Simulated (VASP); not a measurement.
# Bi: electron bands

Bismuth (Bi) in the trigonal space group R3̄m, with a = 4.514 Å and c = 11.773 Å. The plot shows bands calculated in VASP with the PBEsol functional (6 × 6 × 6 k-points). Zero is the Fermi level.

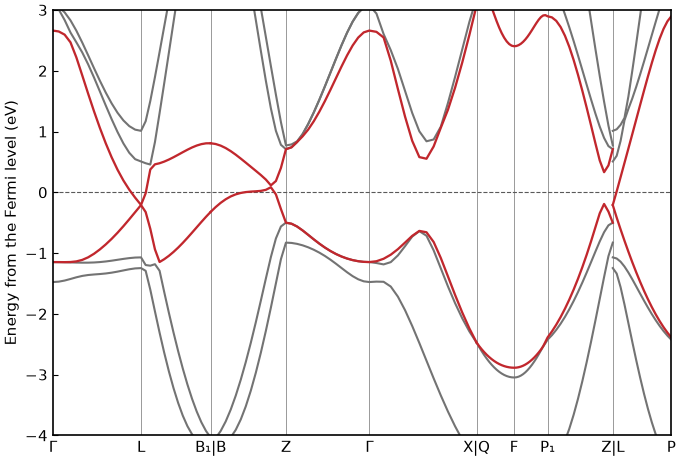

Two bands cross the Fermi level on these lines, so there is no gap. The lowest of them runs from −2.89 eV at F to 0.08 eV between Z and B (about 20 % of the way from Z). Another, higher up, runs from −0.21 eV at L to 3.34 eV between Q and F (about 13 % of the way from Q). Spin–orbit coupling is left out; with Bi in the crystal it would split and shift some of these bands, gaps included.

Measured cost: 59 s on 2 MPI ranks of AMD EPYC 7R13 (Zen 3), shared host (VASP, SCF and bands, PBEsol, Bi, 2 atoms, k-mesh 6×6×6, cutoff 400 eV).
